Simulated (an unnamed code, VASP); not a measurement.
## SiS2 (SiS2 monolayer (from P2_1/c)) in two plane-wave programs

One calculation is typed for both programs; each brings its own data sets and cutoff. How far apart do they land? The cell is taken from a series of runs on this material, whose earlier steps may have relaxed or scaled it; both programs get it as it stands.

Calculated with the unnamed code; plane waves, with VASP 6.6.1 beside it; single point at PBE.

**1. The structure**

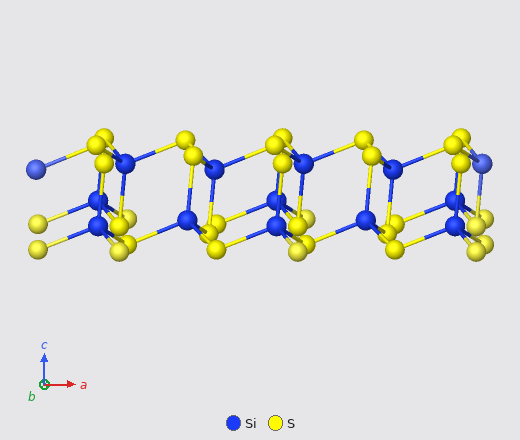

The cell as given, nearly edge on (silicon blue, sulfur yellow). 2×1×1 cells are drawn. Some periodic images of atoms are drawn too.

The cell holds 12 atoms: 4 Si and 8 S. Cell: a = 5.937 Å, b = 8.105 Å, c = 38.000 Å, α = 90.0°, β = 90.0°, γ = 90.0°. Vacuum lies along c.

**2. VASP: single point, PBE**

With cell and atoms fixed, the geometry can't cause a difference; cores, projectors, grids and the points listed under the comparison can.

Lines of VASP's logs that name or quote its potential files are left out.

Input file INCAR:

```
SYSTEM = SiS2
PREC = Accurate
ENCUT = 400
EDIFF = 1E-06
NELM = 100
ISMEAR = 0
SIGMA = 0.01
LREAL = .FALSE.
ALGO = Normal
GGA = PE
NBANDS = 44
LORBIT = 11
LWAVE = .FALSE.
LCHARG = .FALSE.
NCORE = 8
ISIF = 0
LDIPOL = .TRUE.
IDIPOL = 3
DIPOL = 0.5 0.5 0.5
LVHAR = .TRUE.
```

Input file POSCAR:

```
SiS2
1.0
    5.9373737026      0.0000000000      0.0000000000
    0.0000000000      8.1050358447      0.0000000000
    0.0000000000      0.0000000000     38.0000000000
Si S
4 8
Direct
    0.0052264743      0.0001289000      0.4807530341
    0.5052264743      0.2289330000      0.4807530341
    0.6579536257      0.5001289000      0.5192469659
    0.1579536257      0.7289330000      0.5192469659
    0.1241872052      0.7623692825      0.4633972784
    0.6241872052      0.4666926175      0.4633972784
    0.1683725376      0.2143543427      0.4596486984
    0.6683725376      0.0147075573      0.4596486984
    0.5389928948      0.2623692825      0.5366027216
    0.0389928948      0.9666926175      0.5366027216
    0.4948075624      0.7143543427      0.5403513016
    0.9948075624      0.5147075573      0.5403513016
```

Input file KPOINTS:

```
Automatic mesh
0
Gamma
2 2 1
0 0 0
```

PAW data sets: Si and S (PBE family, release 64).

The run is started by

```sh
mpirun -np 8 vasp_std
```

Numbers of over 12 decimals in the logs are rounded to 6 here.

The program printed:

```text
[banner, memory and clock lines left out]
running    8 mpi-ranks, on    1 nodes
 distrk:  each k-point on    8 cores,    1 groups
 distr:  one band on    8 cores,    1 groups

 POSCAR found type information on POSCAR SiS
 POSCAR found :  2 types and      12 ions
|                                                                             |
|           W    W    AA    RRRRR   N    N  II  N    N   GGGG   !!!           |
|           W    W   A  A   R    R  NN   N  II  NN   N  G    G  !!!           |
|           W    W  A    A  R    R  N N  N  II  N N  N  G       !!!           |
|           W WW W  AAAAAA  RRRRR   N  N N  II  N  N N  G  GGG   !            |
|           WW  WW  A    A  R   R   N   NN  II  N   NN  G    G                |
|           W    W  A    A  R    R  N    N  II  N    N   GGGG   !!!           |
|                                                                             |
|     For optimal performance we recommend to set                             |
|       NCORE = 2 up to number-of-cores-per-socket                            |
|     NCORE specifies how many cores store one orbital (NPAR=cpu/NCORE).      |
|     This setting can greatly improve the performance of VASP for DFT.       |
|     The default, NCORE=1 might be grossly inefficient on modern             |
|     multi-core architectures or massively parallel machines. Do your        |
|     Unfortunately you need to use the default for GW and RPA                |
|     calculations (for HF NCORE is supported but not extensively tested      |
|     yet).                                                                   |
|                                                                             |

 LDA part: xc-table for (Slater+PW92), standard interpolation
 POSCAR, INCAR and KPOINTS ok, starting setup
 FFT: planning ... GRIDC
 FFT: planning ... GRID_SOFT
 FFT: planning ... GRID
 WAVECAR not read
 entering main loop
       N       E                     dE             d eps       ncg     rms          rms(c)
DAV:   1     0.482377400139E+03    0.48238E+03   -0.15887E+04   400   0.771E+02
DAV:   2     0.509616244287E+02   -0.43142E+03   -0.41157E+03   548   0.164E+02
DAV:   3    -0.583911266310E+02   -0.10935E+03   -0.10866E+03   428   0.886E+01
DAV:   4    -0.642000900666E+02   -0.58090E+01   -0.57574E+01   464   0.268E+01
DAV:   5    -0.643750383860E+02   -0.17495E+00   -0.17443E+00   488   0.406E+00    0.242E+01
DAV:   6    -0.628198257582E+02    0.15552E+01   -0.24692E+00   432   0.497E+00    0.148E+01
DAV:   7    -0.626155288975E+02    0.20430E+00   -0.21925E+00   432   0.474E+00    0.239E+00
DAV:   8    -0.625696302806E+02    0.45899E-01   -0.30748E-01   424   0.204E+00    0.149E+00
DAV:   9    -0.625692193260E+02    0.41095E-03   -0.12674E-02   448   0.474E-01    0.671E-01
DAV:  10    -0.625683998592E+02    0.81947E-03   -0.48809E-03   440   0.256E-01    0.578E-01
DAV:  11    -0.625680409753E+02    0.35888E-03   -0.21561E-03   440   0.173E-01    0.144E-01
DAV:  12    -0.625682296264E+02   -0.18865E-03   -0.76778E-05   432   0.377E-02    0.737E-02
DAV:  13    -0.625686920623E+02   -0.46244E-03   -0.19698E-04   408   0.450E-02    0.306E-02
DAV:  14    -0.625689639785E+02   -0.27192E-03   -0.55274E-05   412   0.248E-02    0.374E-02
[...]
DAV:  20    -0.625701683562E+02   -0.65706E-04   -0.12529E-06   344   0.254E-03    0.345E-03
DAV:  21    -0.625701889085E+02   -0.20552E-04   -0.28343E-07   312   0.138E-03    0.322E-03
DAV:  22    -0.625701986029E+02   -0.96944E-05   -0.11954E-07   284   0.920E-04    0.137E-03
DAV:  23    -0.625702107990E+02   -0.12196E-04   -0.26963E-07   276   0.119E-03    0.107E-03
DAV:  24    -0.625702131489E+02   -0.23498E-05   -0.43935E-08   304   0.565E-04    0.650E-04
DAV:  25    -0.625702159080E+02   -0.27591E-05   -0.46169E-08   276   0.485E-04    0.397E-04
DAV:  26    -0.625702169895E+02   -0.10815E-05   -0.13938E-08   296   0.318E-04    0.200E-04
DAV:  27    -0.625702176259E+02   -0.63647E-06   -0.85057E-09   268   0.198E-04
   1 F= -.62570218E+02 E0= -.62570218E+02  d E =-.288251E-40
```

Parts of OUTCAR (step 2):

```text
ion  position               nearest neighbor table
   1  0.005  0.000  0.481-   7 2.14  10 2.15   5 2.16   8 2.16   4 2.79
   2  0.505  0.229  0.481-   8 2.14   9 2.15   6 2.16   7 2.16   3 2.79
   3  0.658  0.500  0.519-  11 2.14   6 2.15   9 2.16  12 2.16   2 2.79
   4  0.158  0.729  0.519-  12 2.14   5 2.15  10 2.16  11 2.16   1 2.79
   5  0.124  0.762  0.463-   4 2.15   1 2.16
   6  0.624  0.467  0.463-   3 2.15   2 2.16
   7  0.168  0.214  0.460-   1 2.14   2 2.16
   8  0.668  0.015  0.460-   2 2.14   1 2.16
   9  0.539  0.262  0.537-   2 2.15   3 2.16
  10  0.039  0.967  0.537-   1 2.15   4 2.16
  11  0.495  0.714  0.540-   3 2.14   4 2.16
  12  0.995  0.515  0.540-   4 2.14   3 2.16

  LATTYP: Found a simple orthorhombic cell.
 ALAT       =     5.9373737026
 B/A-ratio  =     1.3650877056
 C/A-ratio  =     6.4001361382

 Subroutine GETGRP returns: Found  4 space group operations
 (whereof  1 operations were pure point group operations)

The static configuration has the point symmetry C_1 .
 The point group associated with its full space group is C_2h.

 Found      4 irreducible k-points:

   k-points           NKPTS =      4   k-points in BZ     NKDIM =      4   number of bands    NBANDS=     44

   dimension x,y,z NGX =    40 NGY =   54 NGZ =  250
   dimension x,y,z NGXF=    80 NGYF=  108 NGZF=  500

   ENCUT  =  400.0 eV  29.40 Ry    5.42 a.u.   9.68 13.22 61.97*2*pi/ulx,y,z

   NELECT =      64.0000    total number of electrons

 k-points in reciprocal lattice and weights: Automatic mesh
   0.00000000  0.00000000  0.00000000       0.250
   0.50000000  0.00000000  0.00000000       0.250
   0.00000000  0.50000000  0.00000000       0.250
   0.50000000  0.50000000  0.00000000       0.250

 dipolmoment           0.000000      0.000000     -0.000000 electrons x Angstroem

 average (electrostatic) potential at core
       1 -94.4581       2 -94.4580       3 -94.4581       4 -94.4580       5 -95.4944
       6 -95.4944       7 -95.4949       8 -95.4949       9 -95.4944      10 -95.4944
      11 -95.4949      12 -95.4949

 E-fermi :  -5.1758

 k-point     1 :       0.0000    0.0000    0.0000
  band No.  band energies     occupation
    ...
     28      -5.9009      2.00000
     29      -5.5822      2.00000
     30      -5.5313      2.00000
     31      -5.5131      2.00000
     32      -5.4008      2.00000
     33      -1.7330      0.00000
     34      -1.2365      0.00000
     35      -1.2271      0.00000
     36      -1.0906      0.00000
     37      -0.7231      0.00000
    ...

 k-point     2 :       0.5000    0.0000    0.0000
  band No.  band energies     occupation
    ...
     28      -5.8727      2.00000
     29      -5.4560      2.00000
     30      -5.4560      2.00000
     31      -5.4407      2.00000
     32      -5.4407      2.00000
     33      -1.7523      0.00000
     34      -1.7523      0.00000
     35      -1.2987      0.00000
     36      -1.2987      0.00000
     37      -0.5302      0.00000
    ...

 k-point     3 :       0.0000    0.5000    0.0000
  band No.  band energies     occupation
    ...
     28      -5.8811      2.00000
     29      -5.8312      2.00000
     30      -5.8312      2.00000
     31      -5.4343      2.00000
     32      -5.4343      2.00000
     33      -1.2480      0.00000
     34      -1.2480      0.00000
     35      -0.9269      0.00000
     36      -0.9269      0.00000
     37      -0.2716      0.00000
    ...

  energy-cutoff  :      400.00
  volume of cell :     1828.66
      direct lattice vectors                 reciprocal lattice vectors
     5.937373703  0.000000000  0.000000000     0.168424635  0.000000000  0.000000000
     0.000000000  8.105035845  0.000000000     0.000000000  0.123380084  0.000000000
     0.000000000  0.000000000 38.000000000     0.000000000  0.000000000  0.026315789

 POSITION                                       TOTAL-FORCE (eV/Angst)
 -----------------------------------------------------------------------------------
      0.03103      0.00104     18.26862         0.013990      0.005393      0.016580
      2.99972      1.85551     18.26862         0.013990     -0.005393      0.016580
      3.90652      4.05356     19.73138        -0.013990      0.005393     -0.016580
      0.93783      5.90803     19.73138        -0.013990     -0.005393     -0.016580
      0.73735      6.17903     17.60910        -0.011306      0.002673      0.049697
      3.70603      3.78256     17.60910        -0.011306     -0.002673      0.049697
      0.99969      1.73735     17.46665         0.006916     -0.055563      0.020520
      3.96838      0.11921     17.46665         0.006916      0.055563      0.020520
      3.20020      2.12651     20.39090         0.011306      0.002673     -0.049697
      0.23152      7.83508     20.39090         0.011306     -0.002673     -0.049697
      2.93786      5.78987     20.53335        -0.006916     -0.055563     -0.020520
      5.90654      4.17172     20.53335        -0.006916      0.055563     -0.020520
 -----------------------------------------------------------------------------------
    total drift:                               -0.000002      0.000017     -0.000003

  FREE ENERGIE OF THE ION-ELECTRON SYSTEM (eV)
  ---------------------------------------------------
  free  energy   TOTEN  =       -62.5702176259 eV

  energy  without entropy=      -62.5702176259  energy(sigma->0) =      -62.57021763

 vacuum level on the upper side and lower side of the slab         1.346         1.346

 total charge
# of ion       s       p       d       tot
------------------------------------------
    1        0.706   0.850   0.000   1.555
    2        0.706   0.850   0.000   1.555
    3        0.706   0.850   0.000   1.555
    4        0.706   0.850   0.000   1.555
    5        1.353   2.396   0.000   3.749
    6        1.353   2.396   0.000   3.749
    7        1.347   2.409   0.000   3.756
    8        1.347   2.409   0.000   3.756
    9        1.353   2.396   0.000   3.749
   10        1.353   2.396   0.000   3.749
   11        1.347   2.409   0.000   3.756
   12        1.347   2.409   0.000   3.756
--------------------------------------------------
tot         13.623  22.616   0.000  36.238

[... 1 further part left out ...]
```

(Part 1 of 2 ends here.)

[Lines on the potential files, build, host, timing and source positions are cut from VASP's logs without a mark.]

[Logs are printed without paths, hosts, clocks, repeated set-up lines and the standing remarks that a program may print on its own settings, such as how far it seeks lower states.]

[Hosts, paths, dates, database ids (printed as entryN), source tags and the programs' standing remarks are cut or masked in the printed files.]
